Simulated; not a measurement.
# V_H (site 2) in BeH2 (Ibam), charge +1

Wanted: the geometry of V_H (site 2) at charge +1 in BeH2 (Ibam), and the states that it brings. We take a cell of 72 host atoms with 1 H taken out.

Calculated with an electronic-structure code; plane-wave PAW DFT, PBEsol; relaxation and single points of a defect supercell at fixed charge in a uniform background.

## Step 1: The structure

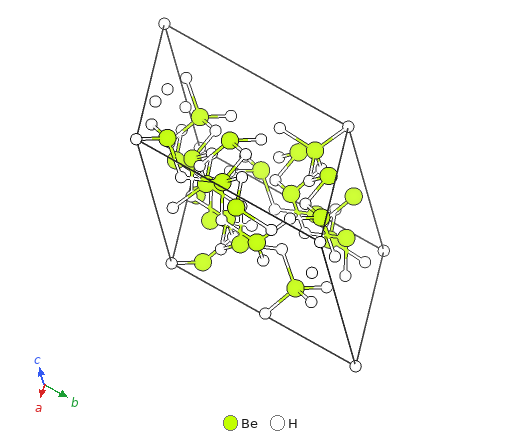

The starting structure, seen slightly off an axis (beryllium green, hydrogen white). Bonds to atoms that aren't drawn are left out. Some periodic images of atoms are drawn too.

The cell holds 71 atoms: 24 Be and 47 H. Cell: a = 11.555 Å, b = 8.530 Å, c = 9.625 Å, α = 78.8°, β = 46.4°, γ = 54.8°. It derives from BeH2 (space group Ibam). Nearest the centre at fractional (0.539, 0.461, 0.280): Be23 at 1.44 Å, Be14 at 1.44 Å, H69 at 2.33 Å, H65 at 2.33 Å, H41 at 2.34 Å, H43 at 2.34 Å, H35 at 2.38 Å, H59 at 2.38 Å. The cell carries charge +1.

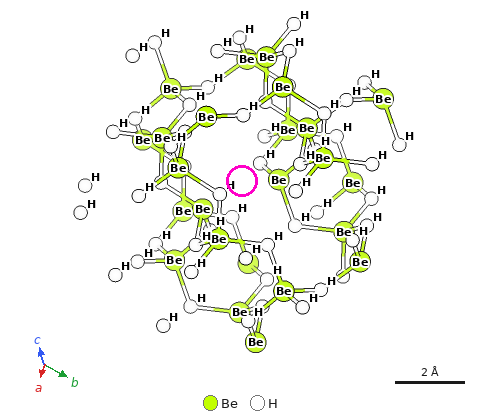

The atoms within 5 Å of the centre. A ring marks the centre wherever it is empty. Bonds to atoms that aren't drawn are left out.

Known beforehand: the electronic dielectric constant, (3.63, 3.74, 3.59), and the static one, (4.37, 5.16, 5.26), from a response run on this crystal (DFPT, PBEsol) at that run's own cell.

The cell's shortest repeat is 8.0 Å.

## Step 2: Relaxing the atoms, PBEsol

Each atom starts 0.05 Å or so off its site in a random direction: a symmetric start keeps its symmetry, and would miss off-centre moves and Jahn–Teller distortions. Forces are taken at one point at (¼, ¼, ¼). The cell holds 1 electron fewer than the neutral one, with a uniform background that keeps it neutral on the whole.

Input file qp1.relax/input.yaml:

```yaml
crystal:
  lattice:
    - [0.0, 8.75735955, 7.53777216]
    - [3.99332615, 0.0, 7.53777216]
    - [3.99332615, 8.75735955, 0.0]
  atoms:
    - { symbol: Be, position: [0.125, 0.625, 0.375] }
    - { symbol: Be, position: [0.375, 0.875, 0.625] }
    - { symbol: Be, position: [0.625, 0.125, 0.875] }
    - { symbol: Be, position: [0.875, 0.375, 0.125] }
    - { symbol: Be, position: [0.125, 0.625, 0.875] }
    - { symbol: Be, position: [0.375, 0.875, 0.125] }
    - { symbol: Be, position: [0.625, 0.125, 0.375] }
    - { symbol: Be, position: [0.875, 0.375, 0.625] }
    - { symbol: Be, position: [0.02468412, 0.47531588, 0.64340939] }
    - { symbol: Be, position: [0.27468412, 0.72531588, 0.89340939] }
    - { symbol: Be, position: [0.52468412, 0.97531588, 0.14340939] }
    - { symbol: Be, position: [0.77468412, 0.22531588, 0.39340939] }
    - { symbol: Be, position: [0.14340939, 0.35659061, 0.02468412] }
    - { symbol: Be, position: [0.39340939, 0.60659061, 0.27468412] }
    - { symbol: Be, position: [0.64340939, 0.85659061, 0.52468412] }
    - { symbol: Be, position: [0.89340939, 0.10659061, 0.77468412] }
    - { symbol: Be, position: [0.10659061, 0.89340939, 0.22531588] }
    - { symbol: Be, position: [0.35659061, 0.14340939, 0.47531588] }
    - { symbol: Be, position: [0.60659061, 0.39340939, 0.72531588] }
    - { symbol: Be, position: [0.85659061, 0.64340939, 0.97531588] }
    - { symbol: Be, position: [0.22531588, 0.77468412, 0.60659061] }
    - { symbol: Be, position: [0.47531588, 0.02468412, 0.85659061] }
    - { symbol: Be, position: [0.72531588, 0.27468412, 0.10659061] }
    - { symbol: Be, position: [0.97531588, 0.52468412, 0.35659061] }
    - { symbol: H, position: [0.16190418, 0.99209117, 0.24854513] }
    - { symbol: H, position: [0.41190418, 0.24209117, 0.49854513] }
    - { symbol: H, position: [0.66190418, 0.49209117, 0.74854513] }
    - { symbol: H, position: [0.91190418, 0.74209117, 0.99854513] }
    - { symbol: H, position: [0.00790883, 0.83809582, 0.40254049] }
    - { symbol: H, position: [0.25790883, 0.08809582, 0.65254049] }
    - { symbol: H, position: [0.50790883, 0.33809582, 0.90254049] }
    - { symbol: H, position: [0.75790883, 0.58809582, 0.15254049] }
    - { symbol: H, position: [0.24854513, 0.59745951, 0.66190418] }
    - { symbol: H, position: [0.49854513, 0.84745951, 0.91190418] }
    - { symbol: H, position: [0.74854513, 0.09745951, 0.16190418] }
    - { symbol: H, position: [0.99854513, 0.34745951, 0.41190418] }
    - { symbol: H, position: [0.09745951, 0.74854513, 0.99209117] }
    - { symbol: H, position: [0.34745951, 0.99854513, 0.24209117] }
    - { symbol: H, position: [0.59745951, 0.24854513, 0.49209117] }
    - { symbol: H, position: [0.84745951, 0.49854513, 0.74209117] }
    - { symbol: H, position: [0.21958051, 0.78041949, 0.46069034] }
    - { symbol: H, position: [0.46958051, 0.03041949, 0.71069034] }
    - { symbol: H, position: [0.71958051, 0.28041949, 0.96069034] }
    - { symbol: H, position: [0.96958051, 0.53041949, 0.21069034] }
    - { symbol: H, position: [0.21069034, 0.28930966, 0.46958051] }
    - { symbol: H, position: [0.46069034, 0.53930966, 0.71958051] }
    - { symbol: H, position: [0.71069034, 0.78930966, 0.96958051] }
    - { symbol: H, position: [0.96069034, 0.03930966, 0.21958051] }
    - { symbol: H, position: [0.03041949, 0.46958051, 0.78930966] }
    - { symbol: H, position: [0.28041949, 0.71958051, 0.03930966] }
    - { symbol: H, position: [0.53041949, 0.96958051, 0.28930966] }
    - { symbol: H, position: [0.78041949, 0.21958051, 0.53930966] }
    - { symbol: H, position: [0.03930966, 0.96069034, 0.78041949] }
    - { symbol: H, position: [0.28930966, 0.21069034, 0.03041949] }
    - { symbol: H, position: [0.78930966, 0.71069034, 0.53041949] }
    - { symbol: H, position: [0.15254049, 0.50145487, 0.25790883] }
    - { symbol: H, position: [0.40254049, 0.75145487, 0.50790883] }
    - { symbol: H, position: [0.65254049, 0.00145487, 0.75790883] }
    - { symbol: H, position: [0.90254049, 0.25145487, 0.00790883] }
    - { symbol: H, position: [0.00145487, 0.65254049, 0.58809582] }
    - { symbol: H, position: [0.25145487, 0.90254049, 0.83809582] }
    - { symbol: H, position: [0.50145487, 0.15254049, 0.08809582] }
    - { symbol: H, position: [0.75145487, 0.40254049, 0.33809582] }
    - { symbol: H, position: [0.24209117, 0.41190418, 0.84745951] }
    - { symbol: H, position: [0.49209117, 0.66190418, 0.09745951] }
    - { symbol: H, position: [0.74209117, 0.91190418, 0.34745951] }
    - { symbol: H, position: [0.99209117, 0.16190418, 0.59745951] }
    - { symbol: H, position: [0.08809582, 0.25790883, 0.00145487] }
    - { symbol: H, position: [0.33809582, 0.50790883, 0.25145487] }
    - { symbol: H, position: [0.58809582, 0.75790883, 0.50145487] }
    - { symbol: H, position: [0.83809582, 0.00790883, 0.75145487] }
  host:
    repeats: [1, 1, 1]
    atoms:
      - { symbol: Be, position: [0.125, 0.625, 0.375] }
      - { symbol: Be, position: [0.375, 0.875, 0.625] }
      # ... 70 more atoms of the perfect host
total_charge: 1
basis:
  ecutwfc: 420
  xc_grid: 2
hamiltonian:
  xc: pbesol
kpoints:
  mp_grid: { grid: [1, 1, 1], shift: [0.25, 0.25, 0.25] }
scf:
  occupations: { method: fixed }
  max_iter: 100
output:
  forces: true
  charged_corrections:
    epsilon: [3.63, 3.74, 3.59]
    static_epsilon: [4.37, 5.16, 5.26]
    defect_position: [0.53931, 0.46069, 0.280419]
relax:
  f_tol: 0.02
  max_steps: 80
  random_displacement: { amplitude: 0.05, seed: 4776 }
checkpoint:
  write: "../qp1.relax.run"
  compress: false
  write_wavefunctions: true
  write_every: 100000
```

Started as:

```sh
$ dft run input.yaml --threads 4 --pin off --max-ram 7536MiB --backend cpu --events-out ev --progress --plain --runs-dir out
```

Numbers of over 12 decimals in the logs are rounded to 6 here.

The log of the run:

```text
[... repeated set-up lines and file paths are left out, and long positions are rounded to six places ...]
Engine: dft, aarch64-unknown-linux-gnu
Pseudopotentials: kind: paw
Pseudopotential: Be, paw, valence charge 2, recommended cutoff 420 eV (normal), Be.paw
Pseudopotential: H, paw, valence charge 1, recommended cutoff 420 eV (normal), H.paw
Functional definition: PBEsol
  exchange = pbesol_x
  correlation = pbesol_c
Crystal: 71 atoms, lattice volume = 527.207 Å³
Basis set: ecut = 420 eV, 10305 PW (Γ), exchange–correlation on 160×120×144 points (8 copies of the dense FFT grid, shifted against one another)
Bands: 118, of which v1, the nominal top of the filled ones, is band 47 counted from 1 (46 counted from 0)
Symmetry: 1 space group operations
k-points: 1
Non-local potential: Be, projectors of the file, l = 0: 2, l = 1: 2, l = 2: 1
Non-local potential: H, projectors of the file, l = 0: 2, l = 1: 1
PAW form: soft (Blöchl's): semilocal exchange-correlation on the pseudo side does not see the compensation charge
PAW frozen core: Be, regenerated for the run's functional, and the local potential with it (the file was generated under x = pbe(κ = 0.804, μ = 0.219515), c = pbe(β = 0.066725))
PAW one-centre angular grid: Be, 110 points (default); XC on 64 Gauss nodes
PAW one-centre angular grid: H, 110 points (default); XC on 64 Gauss nodes
Initial density: superposition of atomic densities (neutral atoms scaled as one to the charged cell's electrons: chi_scale 0, normalization atom), corrected by the library's trained network
Initial wavefunctions: pseudopotential atomic-orbital guess
Functional: x = pbesol(κ = 0.804, μ = 0.123457), c = pbesol(β = 0.046)
SCF iter   1: F=—  HF=-2904.796774 eV  |F-HF|=—  |Δ(HF+E_count)|=         —  Δρ=9.73e-3  dr2=1.20e0  ethr=1.77e-3  ⟨swp⟩=5.0  Hψ=491  notcnv=0  defer=69
preconditioner: auto → Resta (q_TF=auto, 2.047 Å⁻¹)  ε∞=2.7  [insulator: Δε(μ)=2.139 eV  Ē_g=12.043 eV  n_scr=78 (ndim 8)  ℏωp=15.7 eV  f_vac=0.000  ε∞_Penn≈2.7]
SCF iter   2: F=—  HF=-2904.502581 eV  |F-HF|=—  |Δ(HF+E_count)|=   2.94e-1  Δρ=5.20e-3  dr2=2.25e-1  ethr=1.28e-3  ⟨swp⟩=2.0  Hψ=131  notcnv=0  defer=66
SCF iter   3: F=—  HF=-2904.452385 eV  |F-HF|=—  |Δ(HF+E_count)|=   5.02e-2  Δρ=1.10e-3  dr2=8.37e-3  ethr=2.40e-4  ⟨swp⟩=4.0  Hψ=101  notcnv=0  defer=69
SCF iter   4: F=—  HF=-2904.453278 eV  |F-HF|=—  |Δ(HF+E_count)|=   8.93e-4  Δρ=1.76e-4  dr2=2.27e-4  ethr=8.90e-6  ⟨swp⟩=3.0  Hψ=160  notcnv=0  defer=69
SCF iter   5: F=—  HF=-2904.453435 eV  |F-HF|=—  |Δ(HF+E_count)|=   1.57e-4  Δρ=3.85e-5  dr2=1.30e-5  ethr=2.42e-7  ⟨swp⟩=2.0  Hψ=100  notcnv=0  defer=69
SCF iter   6: F=-2904.453443 eV  HF=-2904.453443 eV  |F-HF|=4.54e-7  |Δ(HF+E_count)|=   7.44e-6  Δρ=8.66e-6  dr2=5.41e-7  ethr=1.06e-8  ⟨swp⟩=3.0  Hψ=216  notcnv=0
SCF 1 converged in 6 iterations: F = -2904.453443 eV  dr2 = 5.41e-7
  greatest PAW one-centre occupation: 0.388 electrons in one spin orbital (limit 2), on the Be atom at site 5 (counted from 0), in its partial waves of l = 0
relax step   1: F+E_penalty+E_count = -2904.45344299 eV  Δ(F+E_penalty+E_count) = +0.000e0 eV  max|allowed force component| = 2.386e0 eV/Å  Δτ_max = 0.0000 Å  (6 SCF iters, dr2 threshold 1.00e-5 eV, accepted)
[... the SCF cycles and remarks between the steps are left out from here to the last step ...]
relax step   2: F+E_penalty+E_count = -2905.86635075 eV  Δ(F+E_penalty+E_count) = -1.413e0 eV  max|allowed force component| = 1.459e0 eV/Å  Δτ_max = 0.1948 Å  (5 SCF iters, dr2 threshold 1.00e-4 eV, accepted)
relax step   3: F+E_penalty+E_count = -2906.55565138 eV  Δ(F+E_penalty+E_count) = -6.893e-1 eV  max|allowed force component| = 8.613e-1 eV/Å  Δτ_max = 0.1948 Å  (6 SCF iters, dr2 threshold 1.00e-4 eV, accepted)
relax step   4: F+E_penalty+E_count = -2906.86373303 eV  Δ(F+E_penalty+E_count) = -3.081e-1 eV  max|allowed force component| = 5.764e-1 eV/Å  Δτ_max = 0.1948 Å  (6 SCF iters, dr2 threshold 1.00e-4 eV, accepted)
relax step   5: F+E_penalty+E_count = -2907.06121066 eV  Δ(F+E_penalty+E_count) = -1.975e-1 eV  max|allowed force component| = 2.301e-1 eV/Å  Δτ_max = 0.1977 Å  (6 SCF iters, dr2 threshold 1.00e-4 eV, accepted)
relax step   6: F+E_penalty+E_count = -2907.13777851 eV  Δ(F+E_penalty+E_count) = -7.657e-2 eV  max|allowed force component| = 1.741e-1 eV/Å  Δτ_max = 0.1624 Å  (6 SCF iters, dr2 threshold 8.43e-6 eV, accepted)
relax step   7: F+E_penalty+E_count = -2907.15184944 eV  Δ(F+E_penalty+E_count) = -1.407e-2 eV  max|allowed force component| = 1.332e-1 eV/Å  Δτ_max = 0.0453 Å  (5 SCF iters, dr2 threshold 4.83e-6 eV, accepted)
relax step   8: F+E_penalty+E_count = -2907.14494147 eV  Δ(F+E_penalty+E_count) = +6.908e-3 eV  max|allowed force component| = 1.225e-1 eV/Å  Δτ_max = 0.1365 Å  (5 SCF iters, dr2 threshold 1.02e-5 eV, rejected (line search))
relax step   9: F+E_penalty+E_count = -2907.16166470 eV  Δ(F+E_penalty+E_count) = -9.815e-3 eV  max|allowed force component| = 6.109e-2 eV/Å  Δτ_max = 0.0665 Å  (6 SCF iters, accepted)
relax step  10: F+E_penalty+E_count = -2907.17317883 eV  Δ(F+E_penalty+E_count) = -1.151e-2 eV  max|allowed force component| = 1.360e-1 eV/Å  Δτ_max = 0.0974 Å  (5 SCF iters, dr2 threshold 7.85e-7 eV, accepted)
relax step  11: F+E_penalty+E_count = -2907.19868341 eV  Δ(F+E_penalty+E_count) = -2.550e-2 eV  max|allowed force component| = 2.238e-1 eV/Å  Δτ_max = 0.1431 Å  (5 SCF iters, dr2 threshold 3.89e-6 eV, accepted)
relax step  12: F+E_penalty+E_count = -2907.22776677 eV  Δ(F+E_penalty+E_count) = -2.908e-2 eV  max|allowed force component| = 1.812e-1 eV/Å  Δτ_max = 0.1940 Å  (4 SCF iters, dr2 threshold 5.01e-5 eV, accepted)
relax step  13: F+E_penalty+E_count = -2907.27344455 eV  Δ(F+E_penalty+E_count) = -4.568e-2 eV  max|allowed force component| = 3.610e-2 eV/Å  Δτ_max = 0.1381 Å  (5 SCF iters, dr2 threshold 2.15e-5 eV, accepted)
relax step  14: F+E_penalty+E_count = -2907.28117811 eV  Δ(F+E_penalty+E_count) = -7.734e-3 eV  max|allowed force component| = 5.261e-2 eV/Å  Δτ_max = 0.0812 Å  (6 SCF iters, accepted)
relax step  15: F+E_penalty+E_count = -2907.28414725 eV  Δ(F+E_penalty+E_count) = -2.969e-3 eV  max|allowed force component| = 2.813e-2 eV/Å  Δτ_max = 0.0356 Å  (5 SCF iters, accepted)
relax step  16: F+E_penalty+E_count = -2907.28532527 eV  Δ(F+E_penalty+E_count) = -1.178e-3 eV  max|allowed force component| = 8.336e-3 eV/Å  Δτ_max = 0.0229 Å  (5 SCF iters, accepted)
SCF iter   1: F=—  HF=-2907.287636 eV  |F-HF|=—  |Δ(HF+E_count)|=         —  Δρ=1.60e-3  dr2=7.73e-3  ethr=8.20e-5  ⟨swp⟩=5.0  Hψ=273  notcnv=0  defer=69
SCF iter   2: F=—  HF=-2907.286214 eV  |F-HF|=—  |Δ(HF+E_count)|=   1.42e-3  Δρ=8.39e-4  dr2=2.20e-3  ethr=8.23e-6  ⟨swp⟩=1.0  Hψ=126  notcnv=0  defer=69
SCF iter   3: F=—  HF=-2907.285651 eV  |F-HF|=—  |Δ(HF+E_count)|=   5.63e-4  Δρ=2.51e-5  dr2=1.58e-6  ethr=2.34e-6  ⟨swp⟩=2.0  Hψ=100  notcnv=0  defer=65
SCF iter   4: F=—  HF=-2907.285689 eV  |F-HF|=—  |Δ(HF+E_count)|=   3.80e-5  Δρ=6.42e-6  dr2=1.53e-7  ethr=1.06e-10  ⟨swp⟩=4.0  Hψ=263  notcnv=0
SCF iter   5: F=-2907.285690 eV  HF=-2907.285690 eV  |F-HF|=3.26e-9  |Δ(HF+E_count)|=   2.04e-7  Δρ=6.60e-7  dr2=3.04e-9  ethr=1.06e-10  ⟨swp⟩=3.0  Hψ=216  notcnv=0
SCF 17 converged in 5 iterations: F = -2907.285690 eV  dr2 = 3.04e-9
relax step  17: F+E_penalty+E_count = -2907.28568961 eV  Δ(F+E_penalty+E_count) = -3.643e-4 eV  max|allowed force component| = 4.968e-3 eV/Å  Δτ_max = 0.0219 Å  (5 SCF iters, accepted)
NSCF: frozen V_eff on 1 k-points
the band table was solved once a step of the walk had ended and its energy, with any forces and stress, was formed, with the checks that follow a solve (768 applications of the Hamiltonian). They found nothing against the state; [...]
SCF converged after 5 iterations
Free energy (F): -2907.285690 eV
Harris-Foulkes:  -2907.285690 eV  (|F-HF|=3.26e-9)
Internal energy: -2907.285690 eV  (E = F + TS)
E sigma→0 (E₀):  -2907.285690 eV
Fermi energy:    -1.216985 eV
--- Per-component energies (eV) ---
  E_band       = -334.619896
  E_kinetic    = 1111.001798
  E_local      = -1054.030869  (includes V_loc(G=0)·N_el)
  E_nonlocal   = 182.933701
  E_hartree    = 250.847889
  E_xc         = -865.207514
  E_vxc        = -1012.746728  (∫ρ·V_xc dr)
  E_paw        = -1397.622462  (= ΣΔE_a)
  E_vpaw       = -63.413262  (= ΣTr[D̂ρ^β])
  E_aug_tail   = -0.060381  (compensation charges beyond the density's cutoff)
  E_ewald      = -1135.376604
  E_core_change = 0.228752  (= ΣΔE_core)
  E_smearing   = -0.000000  (= −TS)
  E_closure    = -0.000000  (closes the sum)
  E_deformation_potential = 9.030537  (in the stress; not in F)
  Σ components = -2907.285690   (vs F -2907.285690, Δ=0.00e0)
--- Forces (eV/Å), atoms counted from 1 ---
  atom   1  Be     0.00174064    -0.00168837     0.00183755
  atom   2  Be     0.00051103     0.00089562    -0.00110452
  [... 11 atoms left out ...]
  atom  14  Be     0.00255881     0.00315984     0.00019652
  [... 8 atoms left out ...]
  atom  23  Be    -0.00008176     0.00314241     0.00021623
  [... 9 atoms left out ...]
  atom  33  H      0.00116878    -0.00251341     0.00355007
  [... 1 atom left out ...]
  atom  35  H      0.00006469    -0.00355404    -0.00053255
  [... 5 atoms left out ...]
  atom  41  H     -0.00496826    -0.00103026    -0.00172027
  [... 1 atom left out ...]
  atom  43  H      0.00196910    -0.00152052    -0.00044825
  [... 13 atoms left out ...]
  atom  57  H      0.00105488    -0.00029373    -0.00239153
  [... 1 atom left out ...]
  atom  59  H     -0.00038776     0.00330972    -0.00108073
  [... 5 atoms left out ...]
  atom  65  H      0.00023518     0.00021486     0.00037440
  [... 3 atoms left out ...]
  atom  69  H      0.00043687    -0.00097514     0.00080919
  [... 2 atoms left out ...]
  max |Σ_I F_I| component: 9.37e-6 eV/Å
--- Charged-cell corrections in eV (Makov–Payne, q = +1.000 e, ε = [4.370, 5.160, 5.260]) ---
  F (periodic)     = -2907.285690  (uncorrected; the corrections below are reported, never added to it)
  E_corr1          = +0.519439  (monopole, q²α_M/2ε̄L, of the cell on which ε is isotropic)
  F Makov-Payne    = -2906.766251  (F + E_corr1; no measured alignment; for a localised charge, not one spread in a band: unchecked)
  no potential alignment in this run, which stands beside a crystal: run the host's input off dft write-host-input, and read the two finished runs by dft place-levels (neither reads a slab, a wire or a sheet, whose cell leaves a vacuum)
--- Band table (eV) ---
  k-point 0: bands = ["-8.0635", "-7.1717", "-6.8019", "-6.7607", [... 110 left out ...] "12.2012", "12.3290", "12.4083", "12.5180"]
--- Relaxed structure (17 steps of the walk, 16 accepted, 0 SCFs on fresh bases) ---
  F+E_penalty+E_count = -2907.28568961 eV   max|allowed force component| = 4.968e-3 eV/Å
  atoms:
    - { symbol: Be, position: [0.144176, 0.578019, 0.380231] }
    - { symbol: Be, position: [0.375718, 0.878636, 0.624068] }
    [... 11 atoms left out ...]
    - { symbol: Be, position: [0.283630, 0.700551, 0.313929] }
    [... 8 atoms left out ...]
    - { symbol: Be, position: [0.830415, 0.167627, 0.020563] }
    [... 9 atoms left out ...]
    - { symbol: H, position: [0.231530, 0.609732, 0.671890] }
    [... 1 atom left out ...]
    - { symbol: H, position: [0.756512, 0.075494, 0.160275] }
    [... 5 atoms left out ...]
    - { symbol: H, position: [0.184047, 0.822176, 0.495471] }
    [... 1 atom left out ...]
    - { symbol: H, position: [0.718743, 0.278557, 0.969305] }
    [... 13 atoms left out ...]
    - { symbol: H, position: [0.389639, 0.765744, 0.513488] }
    [... 1 atom left out ...]
    - { symbol: H, position: [0.924862, 0.240640, -0.009566] }
    [... 5 atoms left out ...]
    - { symbol: H, position: [0.451936, 0.685881, 0.125499] }
    [... 3 atoms left out ...]
    - { symbol: H, position: [0.340647, 0.499179, 0.292654] }
    [... 2 atoms left out ...]
```

Run time: 40 s. Hardware: 4 threads of Arm Neoverse V1, shared host; peak memory 0.74 GiB; 2.4 min of CPU time.

(Continued in part 2 of 2.)

[Logs are printed without paths, hosts, clocks, repeated set-up lines and the standing remarks that a program may print on its own settings, such as how far it seeks lower states.]

[Hosts, paths, dates, database ids (printed as entryN), source tags and the programs' standing remarks are cut or masked in the printed files.]

[A defect's name tells the site on which it was built; relaxed atoms can leave that site.]

[For some hosts the program warned that the k-mesh of the response run may be too coarse for force constants and the static dielectric constant; such warnings are not shown here.]
